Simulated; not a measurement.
# WN₃ (sextet): relaxing a cheap start

Aim: relax a generated start of WN₃ (sextet) and see which bonds hold.

Computed with an electronic-structure code, Gaussian basis. Level: UKS PBE0/def2-TZVP.

### 1 Where the work starts

4 atoms, charge 0, spin multiplicity 6.

Atoms are counted from 1 here; the program's logs count them from 0.

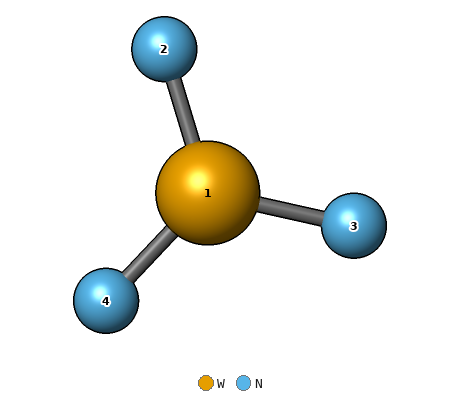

Start geometry, drawn with tungsten amber, nitrogen blue; atoms are numbered from 1 in the order of the file.

The start was built by rule and, where that kept it together, relaxed with GFN2-xTB. Sticks and bond lists go by distance. No spin-orbit coupling is included. Elements past krypton take def2 core potentials. 

### 2 The run

Input file in.yaml:

```yaml
crystal:
  periodic: [false, false, false]
  atoms:
    - {symbol: W, position_ang: [0.000023, -0.000040, -0.031518]}
    - {symbol: N, position_ang: [1.824117, 0.011638, 0.139188]}
    - {symbol: N, position_ang: [-0.922132, 1.574263, 0.135211]}
    - {symbol: N, position_ang: [-0.902283, -1.585371, 0.139274]}
basis:
  gaussian: {orbitals: def2-TZVP}
magnetization: {spin_polarized: true, initial_magnetization: 5}
hamiltonian: {xc: pbe0}
relax: {f_tol: 0.004, max_steps: 80}
```

Run with:

```sh
> dft run in.yaml --threads 1 --pin off --events-out ev --progress --plain --max-ram 2176MiB
```

Standard output, shortened:

```text
Functional definition: PBE0
  name "PBE0"
  cite "Adamo & Barone, J. Chem. Phys. 110, 6158 (1999) doi:10.1063/1.478522"
  cite "Perdew, Burke & Ernzerhof, Phys. Rev. Lett. 77, 3865 (1996) doi:10.1103/PhysRevLett.77.3865"
  parent pbe
[...]
865 factors; their error is unknown
[...]
mean field -6284.85163588 eV, -230.9640375933 hartree, gradient 3.5e-5 eV, S^2 8.944378; 6 other end points of the search recorded, 0 dependent functions left out
[...]
reference -6284.85166562 eV, -230.9640386861 hartree; 20, 15 occupied and 113, 118 virtual orbitals, 865 factors
relax step   1: F+E_penalty+E_count = -6284.85163588 eV  Δ(F+E_penalty+E_count) = +0.000e0 eV  max|allowed force component| = 2.316e-1 eV/Å  Δτ_max = 0.0000 Å  (140 SCF iters, accepted)
[...]
relax step   3: F+E_penalty+E_count = -6284.86521612 eV  Δ(F+E_penalty+E_count) = -1.704e-3 eV  max|allowed force component| = 2.195e-1 eV/Å  Δτ_max = 0.0546 Å  (64 SCF iters, accepted)
[...]
relax step   4: F+E_penalty+E_count = -6284.86726507 eV  Δ(F+E_penalty+E_count) = -2.049e-3 eV  max|allowed force component| = 1.838e-3 eV/Å  Δτ_max = 0.0065 Å  (62 SCF iters, accepted)
865 factors; their error is unknown
[...]
mean field -6284.86726507 eV, -230.9646119554 hartree, gradient 2.2e-5 eV, S^2 8.931352; 7 other end points of the search recorded, 0 dependent functions left out
[...]
reference -6284.86729485 eV, -230.9646130498 hartree; 20, 15 occupied and 113, 118 virtual orbitals, 865 factors
Total energy: -6284.86729485 eV, -230.9646130498 hartree
Atom 0 at    -0.000052     0.000124     0.096217 Å, force    -0.000214    -0.000002    -0.000801 eV/Å
Atom 1 at     1.823586     0.011580     0.096609 Å, force     0.001838     0.000012     0.000268 eV/Å
Atom 2 at    -0.921825     1.573666     0.092634 Å, force    -0.000820     0.001277     0.000265 eV/Å
Atom 3 at    -0.901983    -1.584880     0.096695 Å, force    -0.000804    -0.001287     0.000268 eV/Å
Dipole moment:     0.000067     0.000001     0.000300 e Å
```

Run time: 47 s. Hardware: 1 thread of Intel Xeon Platinum 8488C, shared host; peak memory 0.43 GiB.

Step by step:

| step | energy from step 1 (eV) | largest force component (eV/Å) |
| --- | --- | --- |
| 1 | 0.0000 | 0.2316 |
| 2 | -0.0119 | 0.1402 |
| 3 | -0.0136 | 0.2195 |
| 4 | -0.0156 | 0.0018 |

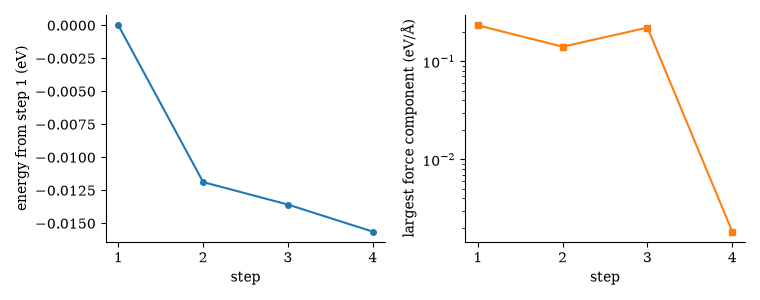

Energy and force, step by step.

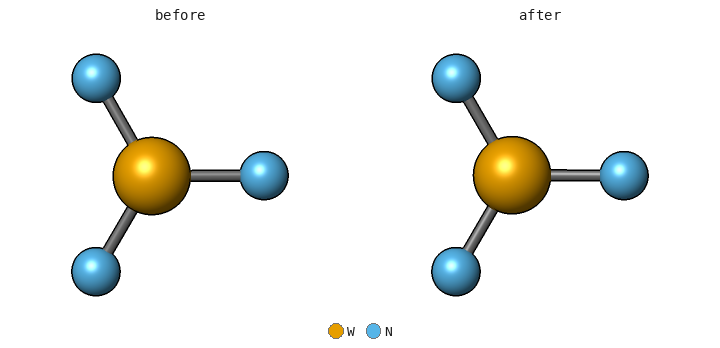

Before and after, at one scale.

Bonds that changed most:

| bond | before (Å) | after (Å) | change (Å) |
| --- | --- | --- | --- |
| W1–N4 | 1.832 | 1.824 | -0.008 |
| W1–N3 | 1.832 | 1.824 | -0.008 |
| W1–N2 | 1.832 | 1.824 | -0.008 |

Mulliken charges at the end point, from the report:

| atom | value (e) |
| --- | --- |
| W1 | 0.85 |
| N2 | -0.28 |
| N3 | -0.28 |
| N4 | -0.28 |

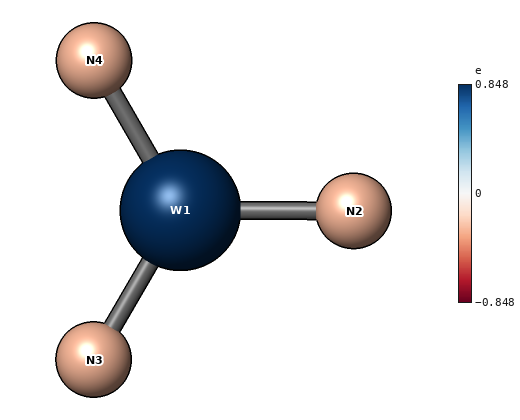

Mulliken charges at the end point, from the report, as colours on the atoms.

At the end: Bond lengths: W1–N2 1.824 Å, W1–N3 1.824 Å, W1–N4 1.824 Å. Angles: N2–W1–N3 120.0°, N2–W1–N4 120.0°, N3–W1–N4 120.0°.

### 3 Outcome

| quantity | value |
| --- | --- |
| steps | 4 |
| energy gained | 0.016 eV |
| shift from the start (rms) | 0.074 Å |
| total energy | -6284.8673 eV |
| dipole moment | 0.00 D |
| ⟨S²⟩ | 8.931 |

**Reading.** The bonds of the start are those of the end. W1–N4 went from 1.832 to 1.824 Å. The determinant is spin-contaminated (excess 0.18). No vibrations were run, so this is a stationary point, not a proven minimum, and this spin need not be the ground state's.
